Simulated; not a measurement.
## Lattice dynamics of C (Fd-3m, 2 atoms in the cell)

Aim: the vibrations of C (Fd-3m, 2 atoms in the cell), their spectra, and whether the structure is stable.

Main program and level: unnamed code; DFT PBE, scalar-relativistic, plane waves, PAW.

**Measured values to reproduce.**

“Superconductivity in diamond” (2004, arxiv:cond-mat/0404156) quotes from earlier work for C, cubic diamond (undoped diamond, literature reference value): lattice constant a (cubic lattice parameter, undoped diamond) 3.5664 Å [Literature comparison value quoted in a figure caption; measurement temperature and …].

For C, diamond cubic (homoepitaxial MPCVD diamond grown without added nitrogen gas, 300 K), “A Diamond Temperature Sensor Based on the Energy Level Shift of Nitrogen-Vacancy Color Centers” (2019, pmc:6915693) gives, by confocal micro-Raman, 532 nm: Raman mode (first-order Raman line of diamond (zone-centre optical phonon)) 1332.6 cm⁻¹ [epitaxial CVD layer on HPHT type Ib diamond substrate; measurement temperature not stated …].

## 1. The starting structure

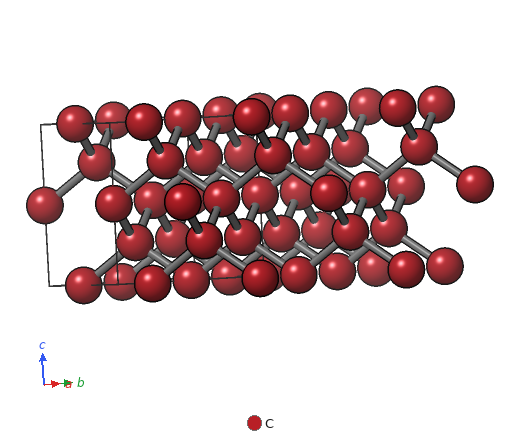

The starting structure, seen from a free direction (carbon red). 2×2×1 cells are drawn. This picture shows the conventional cell, with its axes. Some periodic images of atoms are drawn too.

## 2. Relaxation

The cell and atoms are relaxed, since residual forces and stress would shift the frequencies.

Contents of input.yaml:

```yaml
crystal:
  lattice:
    - [0.0, 1.78337, 1.78337]
    - [1.78337, 0.0, 1.78337]
    - [1.78337, 1.78337, 0.0]
  atoms:
    - { symbol: C, position: [0.0, 0.0, 0.0] }
    - { symbol: C, position: [0.25, 0.25, 0.25] }
kpoints:
  mp_grid: { grid: [10, 10, 10] }
hamiltonian:
  xc: pbe
scf:
  occupations: { method: gaussian, width: 0.02 }
output:
  forces: true
  stress: true
  eigenvalues: true
relax:
  adjacent_minimum: "off"
  f_tol: 0.005
  max_steps: 80
  cell: { stress_tol: 0.05 }
```

Launch:

```console
> dft run input.yaml --threads 4 --pin off --max-ram 7168MiB --backend cpu --events-out ev --progress --plain --runs-dir out
```

Numbers of over 12 decimals in the logs are rounded to 6 here.

The program printed:

```text
Engine: dft, x86_64-unknown-linux-gnu
Pseudopotentials: kind: paw
Pseudopotential: C, paw, valence charge 4, recommended cutoff 420 eV (normal), C.paw
Functional definition: PBE
  parameter kappa = 0.804
  parameter beta = 0.066725
  exchange = pbe_x(kappa = kappa, mu = beta*pi^2/3)
  correlation = pbe_c(beta = beta)
Crystal: 2 atoms, lattice volume = 11.344 Å³
Basis set: ecut = 420 eV, 229 PW (Γ), exchange–correlation on 36×36×36 points (8 copies of the dense FFT grid, shifted against one another)
Bands: 8, of which v1, the nominal top of the filled ones, is band 4 counted from 1 (3 counted from 0)
Symmetry: 48 space group operations
Space group: Fd-3m (ITA 227), of the structure as read, at distance tolerance 2.2e-5 Å
k-points: 47 of 1000
Non-local potential: C, projectors of the file, l = 0: 2, l = 1: 2, l = 2: 1
PAW form: soft (Blöchl's): semilocal exchange-correlation on the pseudo side does not see the compensation charge
PAW one-centre angular grid: C, 110 points (default); XC on 64 Gauss nodes
Initial density: superposition of atomic densities (neutral atoms: chi_scale 0, normalization atom), corrected by the library's trained network
Initial wavefunctions: pseudopotential atomic-orbital guess
Functional: x = pbe(κ = 0.804, μ = 0.219515), c = pbe(β = 0.066725)
SCF iter   1: F=—  HF=-501.615205 eV  |F-HF|=—  |Δ(HF+E_count)|=         —  Δρ=1.75e-3  dr2=9.03e-5  ethr=1.77e-3  ⟨swp⟩=5.3  Hψ=2514  notcnv=0
preconditioner: auto → none  [insulator: Δε(μ)=4.187 eV  Ē_g=19.631 eV  σ=0.020 eV  W_gap=1.00  n_scr=0 (ndim 8)  ℏωp=31.2 eV  f_vac=0.000  D(μ)=0.00/eV (n_scr^D=0)  ε∞_Penn≈3.5]
SCF iter   2: F=—  HF=-501.615274 eV  |F-HF|=—  |Δ(HF+E_count)|=   6.92e-5  Δρ=9.10e-4  dr2=2.56e-5  ethr=1.13e-6  ⟨swp⟩=2.0  Hψ=941  notcnv=0
SCF iter   3: F=—  HF=-501.615327 eV  |F-HF|=—  |Δ(HF+E_count)|=   5.24e-5  Δρ=1.45e-4  dr2=1.58e-6  ethr=3.20e-7  ⟨swp⟩=2.1  Hψ=554  notcnv=0
SCF iter   4: F=—  HF=-501.615326 eV  |F-HF|=—  |Δ(HF+E_count)|=   5.13e-7  Δρ=6.58e-5  dr2=2.96e-7  ethr=1.98e-8  ⟨swp⟩=1.3  Hψ=406  notcnv=0
iter 5 did not close the SCF: its close was put off for the readings that it lacked (scf_convergence_deferred on its scf_iter line)
SCF iter   5: F=-501.615326 eV  HF=-501.615326 eV  |F-HF|=3.33e-10  |Δ(HF+E_count)|=   6.05e-8  Δρ=5.58e-6  dr2=1.58e-9  ethr=3.69e-9  ⟨swp⟩=2.4  Hψ=561  notcnv=0
SCF iter   6: F=-501.615326 eV  HF=-501.615326 eV  |F-HF|=8.53e-12  |Δ(HF+E_count)|=  2.48e-10  Δρ=6.08e-7  dr2=1.33e-11  ethr=1.97e-11  ⟨swp⟩=1.2  Hψ=1150  notcnv=0
SCF 1 converged in 6 iterations: F = -501.615326 eV  dr2 = 1.33e-11
  greatest PAW one-centre occupation: 0.644 electrons in one spin orbital (limit 2), on the C atom at site 1 (counted from 0), in its partial waves of l = 0
relax step   1: F+E_penalty+E_count = -501.61532618 eV  Δ(F+E_penalty+E_count) = +0.000e0 eV  max|allowed force component| = 2.776e-17 eV/Å  Δτ_max = 0.0000 Å  P = +1.765 GPa  Ω = 11.344 Å³  (6 SCF iters, dr2 threshold 1.00e-7 eV, accepted)
Crystal: 2 atoms, lattice volume = 11.371 Å³
Initial density: handed on by an earlier stage of this run
Initial wavefunctions: those handed on with the density
iter 1 solved again at ethr=4.81e-7 eV; its pass at ethr=3.10e-3 eV (dr2=3.84e-5 eV) is discarded
SCF iter   1: F=—  HF=-501.615369 eV  |F-HF|=—  |Δ(HF+E_count)|=         —  Δρ=6.18e-4  dr2=3.71e-5  ethr=4.81e-7  ⟨swp⟩=1.0  Hψ=2726  notcnv=0
preconditioner: auto → none  [insulator: Δε(μ)=4.170 eV  Ē_g=19.595 eV  σ=0.020 eV  W_gap=1.00  n_scr=0 (ndim 8)  ℏωp=31.1 eV  f_vac=0.000  D(μ)=0.00/eV (n_scr^D=0)  ε∞_Penn≈3.5]
SCF iter   2: F=—  HF=-501.615359 eV  |F-HF|=—  |Δ(HF+E_count)|=   9.78e-6  Δρ=2.49e-4  dr2=6.33e-6  ethr=4.64e-7  ⟨swp⟩=1.0  Hψ=378  notcnv=0
iter 3 did not close the SCF: its close was put off for the readings that it lacked (scf_convergence_deferred on its scf_iter line)
SCF iter   3: F=-501.615358 eV  HF=-501.615358 eV  |F-HF|=2.68e-8  |Δ(HF+E_count)|=   1.67e-6  Δρ=2.16e-5  dr2=3.58e-8  ethr=7.92e-8  ⟨swp⟩=2.0  Hψ=564  notcnv=0
iter 4 did not close the SCF: its close was put off for the readings that it lacked (scf_convergence_deferred on its scf_iter line)
SCF iter   4: F=-501.615358 eV  HF=-501.615358 eV  |F-HF|=1.46e-9  |Δ(HF+E_count)|=   3.12e-8  Δρ=5.79e-6  dr2=3.27e-9  ethr=4.48e-10  ⟨swp⟩=2.1  Hψ=562  notcnv=0
iter 5 did not close the SCF: its close was put off for the readings that it lacked (scf_convergence_deferred on its scf_iter line)
SCF iter   5: F=-501.615358 eV  HF=-501.615358 eV  |F-HF|=1.89e-11  |Δ(HF+E_count)|=   1.08e-9  Δρ=6.67e-7  dr2=4.16e-11  ethr=4.09e-11  ⟨swp⟩=2.0  Hψ=564  notcnv=0
SCF iter   6: F=-501.615358 eV  HF=-501.615358 eV  |F-HF|=2.27e-13  |Δ(HF+E_count)|=  1.54e-11  Δρ=5.25e-8  dr2=2.52e-13  ethr=1.00e-12  ⟨swp⟩=1.0  Hψ=1093  notcnv=0
SCF 2 converged in 6 iterations: F = -501.615358 eV  dr2 = 2.52e-13
  greatest PAW one-centre occupation: 0.643 electrons in one spin orbital (limit 2), on the C atom at site 1 (counted from 0), in its partial waves of l = 0
relax step   2: F+E_penalty+E_count = -501.61535769 eV  Δ(F+E_penalty+E_count) = -3.151e-5 eV  max|allowed force component| = 1.920e-16 eV/Å  Δτ_max = 0.0000 Å  P = +0.680 GPa  Ω = 11.371 Å³  energy of the carried Pulay correction = -1.780e-4 eV  (6 SCF iters, dr2 threshold 2.00e-7 eV, accepted)
Crystal: 2 atoms, lattice volume = 11.388 Å³
iter 1 solved again at ethr=1.89e-7 eV; its pass at ethr=3.10e-3 eV (dr2=1.51e-5 eV) is discarded
SCF iter   1: F=—  HF=-501.615287 eV  |F-HF|=—  |Δ(HF+E_count)|=         —  Δρ=3.87e-4  dr2=1.46e-5  ethr=1.89e-7  ⟨swp⟩=1.0  Hψ=2725  notcnv=0
preconditioner: auto → none  [insulator: Δε(μ)=4.168 eV  Ē_g=19.572 eV  σ=0.020 eV  W_gap=1.00  n_scr=0 (ndim 8)  ℏωp=31.1 eV  f_vac=0.000  D(μ)=0.00/eV (n_scr^D=0)  ε∞_Penn≈3.5]
SCF iter   2: F=—  HF=-501.615283 eV  |F-HF|=—  |Δ(HF+E_count)|=   3.66e-6  Δρ=1.56e-4  dr2=2.49e-6  ethr=1.82e-7  ⟨swp⟩=1.0  Hψ=378  notcnv=0
iter 3 did not close the SCF: its close was put off for the readings that it lacked (scf_convergence_deferred on its scf_iter line)
SCF iter   3: F=-501.615283 eV  HF=-501.615283 eV  |F-HF|=1.05e-8  |Δ(HF+E_count)|=   6.58e-7  Δρ=1.35e-5  dr2=1.40e-8  ethr=3.11e-8  ⟨swp⟩=2.0  Hψ=564  notcnv=0
iter 4 did not close the SCF: its close was put off for the readings that it lacked (scf_convergence_deferred on its scf_iter line)
SCF iter   4: F=-501.615283 eV  HF=-501.615283 eV  |F-HF|=5.69e-10  |Δ(HF+E_count)|=   1.22e-8  Δρ=3.62e-6  dr2=1.28e-9  ethr=1.75e-10  ⟨swp⟩=2.1  Hψ=563  notcnv=0
iter 5 did not close the SCF: its close was put off for the readings that it lacked (scf_convergence_deferred on its scf_iter line)
SCF iter   5: F=-501.615283 eV  HF=-501.615283 eV  |F-HF|=7.22e-12  |Δ(HF+E_count)|=  4.22e-10  Δρ=4.16e-7  dr2=1.62e-11  ethr=1.60e-11  ⟨swp⟩=2.0  Hψ=564  notcnv=0
SCF iter   6: F=-501.615283 eV  HF=-501.615283 eV  |F-HF|=3.41e-13  |Δ(HF+E_count)|=  3.87e-12  Δρ=3.25e-8  dr2=9.15e-14  ethr=1.00e-12  ⟨swp⟩=1.0  Hψ=940  notcnv=0
SCF 3 converged in 6 iterations: F = -501.615283 eV  dr2 = 9.15e-14
relax step   3: F+E_penalty+E_count = -501.61528278 eV  Δ(F+E_penalty+E_count) = +7.491e-5 eV  max|allowed force component| = 2.128e-16 eV/Å  Δτ_max = 0.0000 Å  P = +0.003 GPa  Ω = 11.388 Å³  energy of the carried Pulay correction = -2.897e-4 eV  (6 SCF iters, dr2 threshold 2.00e-7 eV, accepted)
Initial wavefunctions: pseudopotential atomic-orbital guess (no wavefunctions were taken with the density)
iter 1 solved again at ethr=2.11e-8 eV; its pass at ethr=3.10e-3 eV (dr2=1.68e-6 eV) is discarded
SCF iter   1: F=—  HF=-501.615618 eV  |F-HF|=—  |Δ(HF+E_count)|=         —  Δρ=4.02e-5  dr2=2.65e-8  ethr=2.11e-8  ⟨swp⟩=3.3  Hψ=3684  notcnv=0
preconditioner: auto → none  [insulator: Δε(μ)=4.169 eV  Ē_g=19.572 eV  σ=0.020 eV  W_gap=1.00  n_scr=0 (ndim 8)  ℏωp=31.1 eV  f_vac=0.000  D(μ)=0.00/eV (n_scr^D=0)  ε∞_Penn≈3.5]
SCF iter   2: F=—  HF=-501.615620 eV  |F-HF|=—  |Δ(HF+E_count)|=   2.36e-6  Δρ=2.00e-5  dr2=5.98e-9  ethr=3.32e-10  ⟨swp⟩=2.0  Hψ=540  notcnv=0
SCF iter   3: F=—  HF=-501.615621 eV  |F-HF|=—  |Δ(HF+E_count)|=   1.43e-8  Δρ=1.06e-6  dr2=2.07e-11  ethr=7.47e-11  ⟨swp⟩=2.3  Hψ=549  notcnv=0
iter 4 did not close the SCF: its close was put off for the readings that it lacked (scf_convergence_deferred on its scf_iter line)
SCF iter   4: F=-501.615621 eV  HF=-501.615621 eV  |F-HF|=2.27e-13  |Δ(HF+E_count)|=  5.08e-11  Δρ=4.75e-8  dr2=5.43e-14  ethr=1.00e-12  ⟨swp⟩=1.4  Hψ=426  notcnv=0
iter 5 did not close the SCF: its close was put off for the readings that it lacked (scf_convergence_deferred on its scf_iter line)
SCF iter   5: F=-501.615621 eV  HF=-501.615621 eV  |F-HF|=5.68e-14  |Δ(HF+E_count)|=  1.14e-13  Δρ=3.48e-9  dr2=5.71e-16  ethr=1.00e-12  ⟨swp⟩=1.0  Hψ=376  notcnv=0
iter 6 did not close the SCF: its close was put off for the readings that it lacked (scf_convergence_deferred on its scf_iter line)
SCF iter   6: F=-501.615621 eV  HF=-501.615621 eV  |F-HF|=3.41e-13  |Δ(HF+E_count)|=  1.14e-13  Δρ=5.53e-10  dr2=1.93e-17  ethr=1.00e-12  ⟨swp⟩=1.0  Hψ=376  notcnv=0
iter 7 did not close the SCF: its close was put off for the readings that it lacked (scf_convergence_deferred on its scf_iter line)
SCF iter   7: F=-501.615621 eV  HF=-501.615621 eV  |F-HF|=0.00e0  |Δ(HF+E_count)|=  3.41e-13  Δρ=1.06e-10  dr2=1.14e-18  ethr=1.00e-12  ⟨swp⟩=1.0  Hψ=376  notcnv=0
SCF iter   8: F=-501.615621 eV  HF=-501.615621 eV  |F-HF|=2.27e-13  |Δ(HF+E_count)|=  1.71e-13  Δρ=1.02e-11  dr2=9.52e-21  ethr=1.00e-12  ⟨swp⟩=1.4  Hψ=962  notcnv=0
SCF 4 converged in 8 iterations: F = -501.615621 eV  dr2 = 9.52e-21
relax step   4: F+E_penalty+E_count = -501.61562050 eV  Δ(F+E_penalty+E_count) = -3.377e-4 eV  max|allowed force component| = 4.857e-17 eV/Å  Δτ_max = 0.0000 Å  P = +0.044 GPa  Ω = 11.388 Å³  stress off target by 4.40e-2 GPa  SCF on the basis re-selected at this cell (its energy is not comparable with the rows above)  (8 SCF iters)
basis re-selected at this cell: Δ(F+E_penalty+E_count) = -3.377e-4 eV, ΔP = +0.041 GPa vs the last step (what re-selecting the basis moved, of the pressure what is left beyond the Pulay correction that the steps carried, after the strain that the cell walked since its last selection, with what the two solves' SCF thresholds leave and, on support functions, any second-order correction that the steps lacked; it is no m [...]
SCF converged after 8 iterations
Free energy (F): -501.615621 eV
Harris-Foulkes:  -501.615621 eV  (|F-HF|=2.27e-13)
Internal energy: -501.615621 eV  (E = F + TS)
E sigma→0 (E₀):  -501.615621 eV
Fermi energy:    15.330371 eV
--- Per-component energies (eV) ---
  E_band       = 34.332803
  E_kinetic    = 184.265722
  E_local      = -122.687895  (includes V_loc(G=0)·N_el)
  E_nonlocal   = 53.268151
  E_hartree    = 26.823853
  E_xc         = -97.360993
  E_vxc        = -120.864591  (∫ρ·V_xc dr)
  E_paw        = -198.419719  (= ΣΔE_a)
  E_vpaw       = -13.296306  (= ΣTr[D̂ρ^β])
  E_aug_tail   = 0.000018  (compensation charges beyond the density's cutoff)
  E_ewald      = -347.504756
  E_smearing   = -0.000000  (= −TS)
  E_closure    = 0.000000  (closes the sum)
  Σ components = -501.615621   (vs F -501.615621, Δ=0.00e0)
--- Forces (eV/Å), atoms counted from 1 ---
  atom   1  C      0.00000000     0.00000000     0.00000000
  atom   2  C     -0.00000000    -0.00000000    -0.00000000
  max |Σ_I F_I| component: 4.16e-17 eV/Å
--- Stress (GPa, compression-positive) ---
        0.043974      -0.000000      -0.000000
       -0.000000       0.043974      -0.000000
       -0.000000      -0.000000       0.043974
  P = ⅓ Tr σ = 0.0440 GPa (0.440 kbar)
--- Band table (eV; the first three rows and the last of 47) ---
  k-point 0: bands = ["-8.1806", "13.2457", "13.2457", "13.2457", "18.8286", "18.8286", "18.8286", "26.4339"]
  k-point 1: bands = ["-7.9047", "11.5735", "12.8006", "12.8006", "19.4125", "19.4125", "19.7652", "26.6776"]
  k-point 2: bands = ["-7.0820", "8.3766", "11.9247", "11.9247", "20.5381", "20.5381", "20.9525", "27.3564"]
  k-point 46: bands = ["1.1907", "1.1907", "5.1507", "5.1507", "22.6018", "22.6018", "26.6788", "26.6788"]
--- Relaxed structure (3 steps of the walk, 3 accepted, 1 SCFs on fresh bases) ---
  F+E_penalty+E_count = -501.61562050 eV   max|allowed force component| = 4.857e-17 eV/Å   (the final SCF, on the basis selected at the relaxed cell)
  cell:  # Å, volume = 11.3885 Å³
    - [0, 1.785713, 1.785713]
    - [1.785713, 0, 1.785713]
    - [1.785713, 1.785713, 0]
  atoms:
    - { symbol: C, position: [0, 0, 0] }
    - { symbol: C, position: [0.25, 0.25, 0.25] }
```

Wall time 0.43 s (4 threads of AMD EPYC 9R45, shared host); peak memory 0.33 GiB.

Step by step:

```csv
step,energy less that of the first step (eV),largest force component (eV/Å),pressure (GPa),volume (Å³)
1,0.0000,0.0000,1.76,11.34
2,0.0000,0.0000,0.68,11.37
3,0.0000,0.0000,0.00,11.39
4*,-0.0003,0.0000,0.04,11.39
```

Relaxation steps marked * repeat the geometry before them on a plane-wave basis chosen anew for their cell, so energy and pressure can jump there.

The run keeps the 48 symmetry operations that it works with, so distortions that break them were not tested.

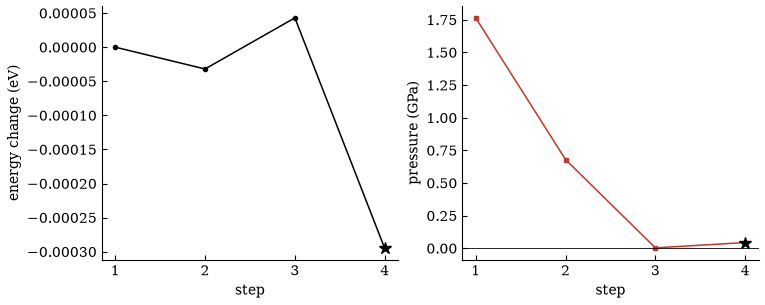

Energy and pressure along the relaxation. Stars mark steps on a basis chosen anew.

```csv
"conventional cell, symmetrised",before,after,change
a (Å),3.567,3.571,+0.1 %
b (Å),3.567,3.571,+0.1 %
c (Å),3.567,3.571,+0.1 %
volume (Å³/atom),5.67,5.69,+0.4 %
```

The relaxed structure:

```
C
1.0
     0.00000    1.78571    1.78571
     1.78571    0.00000    1.78571
     1.78571    1.78571    0.00000
C
2
Direct
  0.00000 0.00000 0.00000
  0.25000 0.25000 0.25000
```

Numbers from this step:

| Quantity | Value |
| --- | --- |
| pressure | 0.04397 GPa |
| gap on the k-mesh | 4.169 eV |
| volume per atom | 5.694 Å³ |
| direct gap on mesh | 5.583 eV |

In this step the volume went from 5.67 to 5.69 Å³/atom.

(Part 1 of 2 ends here.)

[Logs are printed without paths, hosts, clocks, repeated set-up lines and the standing remarks that a program may print on its own settings, such as how far it seeks lower states.]

[Hosts, paths, dates, database ids (printed as entryN), source tags and the programs' standing remarks are cut or masked in the printed files.]
